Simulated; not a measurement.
**Single-point calculation, with input and output: Zn**

The run: single-point calculation of Zn (C2/m, 3 atoms in the cell). Method and program: DFT PBE, scalar-relativistic, plane waves, PAW, no spin polarisation.

The structure was made by swapping elements on the sites of another compound; it need not be a known phase. It belongs to a series of runs on one base structure; here: Hg replaced by Zn, lengths x 0.955, a random strain and shift of atoms within the space group. Figures and captions count atoms from 1; the log counts them from 0 in places.

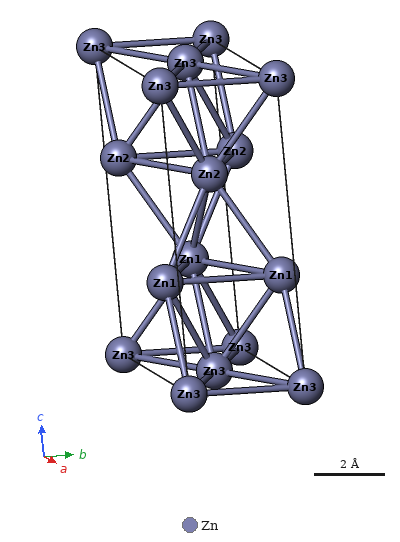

Figure 1. The structure (ball-and-stick view of the cell 2 times as large as that of the calculation, set on its symmetry axes, seen slightly off an axis; atoms are numbered from 1 in the order of the input). Near neighbours in the crystal (not all of them lie inside the picture): Zn has 12 Zn at 3.35 to 3.63 Å.

The input
```yaml
crystal:
  lattice:
    - [3.0504605629, -1.7707399182, -0.1191935357]
    - [3.0504605629, 1.7707399182, -0.1191935357]
    - [-2.3622152596, 0.0, 8.6774944258]
  atoms:
    - { symbol: Zn, position: [0.7817008506, 0.7817008506, 0.3339438786] }
    - { symbol: Zn, position: [0.2182991494, 0.2182991494, 0.6660561214] }
    - { symbol: Zn, position: [0.0, 0.0, 0.0] }
basis:
  ecutwfc: 420
kpoints:
  mp_grid: { grid: [6, 6, 2] }
hamiltonian:
  xc: pbe
scf:
  occupations: { method: gaussian, width: 0.1 }
output:
  forces: true
  stress: true
  eigenvalues: true
```

Command:
```bash
dft run input.yaml --threads 1 --pin off --max-ram 1331MiB --backend cpu --events-out ev --progress --plain --runs-dir out
```

The program's output
```
Engine: dft, x86_64-unknown-linux-gnu
Pseudopotentials: kind: paw
Pseudopotential: Zn, paw, valence charge 12, recommended cutoff 420 eV (normal), Zn.paw
Functional definition: PBE
  parameter kappa = 0.804
  parameter beta = 0.06672455060314922
  exchange = pbe_x(kappa = kappa, mu = beta*pi^2/3)
  correlation = pbe_c(beta = beta)
Crystal: 3 atoms, lattice volume = 92.747 Å³
Basis set: ecut = 420 eV, 1803 PW (Γ), exchange–correlation on 48×48×128 points (8 copies of the dense FFT grid, shifted against one another)
Bands: 22, of which v1, the nominal top of the filled ones, is band 18 counted from 1 (17 counted from 0)
Symmetry: 4 space group operations
Space group: C2/m (ITA 12), of the structure as read, at distance tolerance 4.5e-5 Å
k-points: 26 of 72
Non-local potential: Zn, projectors of the file, l = 0: 2, l = 1: 2, l = 2: 3, l = 3: 1
PAW form: soft (Blöchl's): semilocal exchange-correlation on the pseudo side does not see the compensation charge
PAW one-centre angular grid: Zn, 590 points (default); XC on 64 Gauss nodes
Initial density: superposition of atomic densities (neutral atoms: chi_scale 0, normalization atom), corrected by the library's trained network
Initial wavefunctions: pseudopotential atomic-orbital guess
Functional: x = pbe(κ = 0.804, μ = 0.2195149727645171), c = pbe(β = 0.06672455060314922)
SCF iter   1: F=—  HF=-9955.025656 eV  |F-HF|=—  |Δ(HF+E_count)|=         —  Δρ=1.98e-3  dr2=5.00e-3  ethr=1.77e-3  ⟨swp⟩=5.7  Hψ=2466  notcnv=0
preconditioner: auto → Kerker (q_TF=auto, 2.330 Å⁻¹)  [metal: Δε(μ)=0.043 eV  Ē_g=8.728 eV  σ=0.100 eV  W_gap=0.24  n_scr=24 (ndim 8)  ℏωp=23.1 eV  f_vac=0.000  D(μ)=0.87/eV (n_scr^D=2)]
SCF iter   2: F=—  HF=-9955.024023 eV  |F-HF|=—  |Δ(HF+E_count)|=   1.63e-3  Δρ=1.06e-3  dr2=1.07e-3  ethr=1.39e-5  ⟨swp⟩=2.0  Hψ=1177  notcnv=0
SCF iter   3: F=—  HF=-9955.023774 eV  |F-HF|=—  |Δ(HF+E_count)|=   2.49e-4  Δρ=5.76e-4  dr2=7.29e-4  ethr=2.97e-6  ⟨swp⟩=2.0  Hψ=962  notcnv=0
SCF iter   4: F=—  HF=-9955.023741 eV  |F-HF|=—  |Δ(HF+E_count)|=   3.28e-5  Δρ=2.91e-4  dr2=2.25e-4  ethr=2.03e-6  ⟨swp⟩=1.1  Hψ=608  notcnv=0
SCF iter   5: F=—  HF=-9955.023726 eV  |F-HF|=—  |Δ(HF+E_count)|=   1.53e-5  Δρ=8.72e-5  dr2=2.20e-5  ethr=6.24e-7  ⟨swp⟩=2.5  Hψ=1045  notcnv=0
SCF iter   6: F=—  HF=-9955.023721 eV  |F-HF|=—  |Δ(HF+E_count)|=   5.09e-6  Δρ=6.00e-5  dr2=5.73e-6  ethr=6.10e-8  ⟨swp⟩=2.0  Hψ=1003  notcnv=0
SCF iter   7: F=—  HF=-9955.023720 eV  |F-HF|=—  |Δ(HF+E_count)|=   1.14e-6  Δρ=2.20e-5  dr2=6.60e-7  ethr=1.59e-8  ⟨swp⟩=2.0  Hψ=1011  notcnv=0
SCF iter   8: F=—  HF=-9955.023719 eV  |F-HF|=—  |Δ(HF+E_count)|=   4.59e-8  Δρ=7.65e-6  dr2=1.15e-7  ethr=1.83e-9  ⟨swp⟩=2.4  Hψ=1072  notcnv=0
SCF iter   9: F=-9955.023719 eV  HF=-9955.023719 eV  |F-HF|=1.59e-8  |Δ(HF+E_count)|=   2.76e-8  Δρ=4.55e-6  dr2=1.70e-8  ethr=2.78e-10  ⟨swp⟩=4.0  Hψ=1826  notcnv=0
SCF 1 converged in 9 iterations: F = -9955.023719 eV  dr2 = 1.70e-8
  greatest PAW one-centre occupation: 0.985 electrons in one spin orbital (limit 2), on the Zn atom at site 1 (counted from 0), in its partial waves of l = 2
```

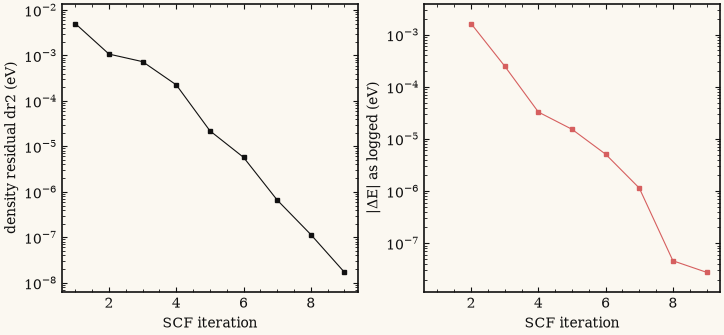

Figure 2. Convergence of the self-consistent field: density residual dr2 and size of the energy change against the SCF iteration. The residual falls at every step.

```
SCF converged after 9 iterations
Free energy (F): -9955.023719 eV
Harris-Foulkes:  -9955.023719 eV  (|F-HF|=1.59e-8)
Internal energy: -9955.019315 eV  (E = F + TS)
E sigma→0 (E₀):  -9955.021517 eV
Entropy (-TS):   -0.004404 eV (-1.468 meV/atom)
Fermi energy:    3.192077 eV
--- Per-component energies (eV) ---
  E_band       = -86.925352
  E_kinetic    = 384.455860
  E_local      = -5885.672602  (includes V_loc(G=0)·N_el)
  E_nonlocal   = 1839.688750
  E_hartree    = 2453.845721
  E_xc         = -404.605630
  E_vxc        = -145.636969  (∫ρ·V_xc dr)
  E_paw        = -5481.273891  (= ΣΔE_a)
  E_vpaw       = -1187.461339  (= ΣTr[D̂ρ^β])
  E_aug_tail   = -0.001099  (compensation charges beyond the density's cutoff)
  E_ewald      = -2861.456425
  E_smearing   = -0.004404  (= −TS)
  E_closure    = -0.000000  (closes the sum)
  Σ components = -9955.023719   (vs F -9955.023719, Δ=0.00e0)
--- Forces (eV/Å), atoms counted from 1 ---
  atom   1  Zn    -0.02106876    -0.00000000    -0.00455330
  atom   2  Zn     0.02106876     0.00000000     0.00455330
  atom   3  Zn     0.00000000     0.00000000    -0.00000000
  max |Σ_I F_I| component: 2.52e-29 eV/Å
--- Stress (GPa, compression-positive) ---
       -4.928402      -0.000000      -0.655218
       -0.000000      -3.691365       0.000000
       -0.655218       0.000000      -4.581492
  P = ⅓ Tr σ = -4.4004 GPa (-44.004 kbar)
--- Band table (eV; the first three rows and the last of 26) ---
  k-point 0: bands = ["-3.1969", "-3.1804", "-3.1250", "-3.1248", "-3.1210", "-3.1185", "-3.1118", "-3.0881", "-3.0852", "-3.0500", "-3.0396", "-3.0147", "-2.9905", "-2.9775", "-2.9568", "-2.6004", "-0.5232", "-0.5141", "5.8982", "5.9176", "12.2647", "12.3310"]
  k-point 1: bands = ["-3.2145", "-3.1517", "-3.1364", "-3.1303", "-3.1189", "-3.1089", "-3.1056", "-3.0870", "-3.0808", "-3.0565", "-3.0339", "-3.0289", "-2.9951", "-2.9681", "-2.9564", "-2.1009", "-2.0640", "1.5203", "2.8764", "10.3384", "10.3704", "12.0507"]
  k-point 2: bands = ["-3.1812", "-3.1554", "-3.1427", "-3.1289", "-3.1096", "-3.0957", "-3.0854", "-3.0823", "-3.0710", "-3.0637", "-3.0346", "-3.0302", "-3.0001", "-2.9919", "-2.9695", "-2.1381", "-0.3716", "0.2334", "5.7216", "6.8867", "9.0919", "9.5281"]
  k-point 25: bands = ["-3.2255", "-3.2180", "-3.2037", "-3.1918", "-3.1626", "-3.1255", "-3.0735", "-3.0239", "-3.0145", "-3.0062", "-2.9896", "-2.9670", "-2.9654", "-2.9378", "-2.9303", "1.1207", "1.6826", "2.8487", "3.5194", "4.1970", "4.2643", "8.9514"]
```

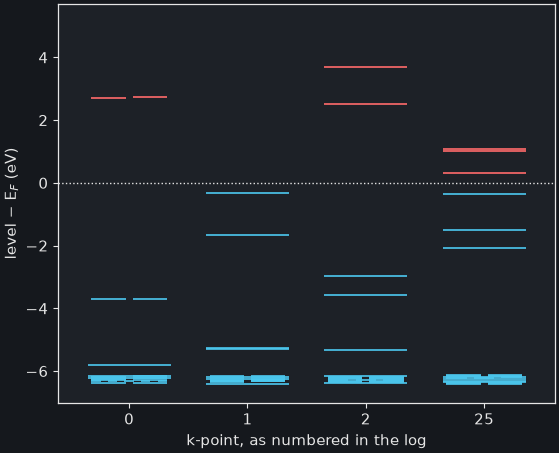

Figure 3. Kohn–Sham levels near the Fermi level (dotted) at the few k-points that the log prints; levels within 0.02 eV of each other stand side by side. The system is metallic on the full mesh.

Results in brief

```json
{"quantity": "outcome", "value": "converged"}
{"quantity": "space group (tolerance 0.01 Å)", "value": "C2/m (12)"}
{"quantity": "electrons treated", "value": "36"}
{"quantity": "free energy", "value": "−9955.0237 eV"}
{"quantity": "Fermi energy", "value": "3.192 eV"}
{"quantity": "gap on the k-point mesh", "value": "none (metallic)"}
{"quantity": "pressure", "value": "−4.40 GPa"}
{"quantity": "largest force (length of the vector)", "value": "0.022 eV/Å"}
{"quantity": "hardware", "value": "1 thread of an x86-64 CPU, shared host"}
{"quantity": "wall time", "value": "6.3 s"}
{"quantity": "peak memory", "value": "0.37 GiB"}
```
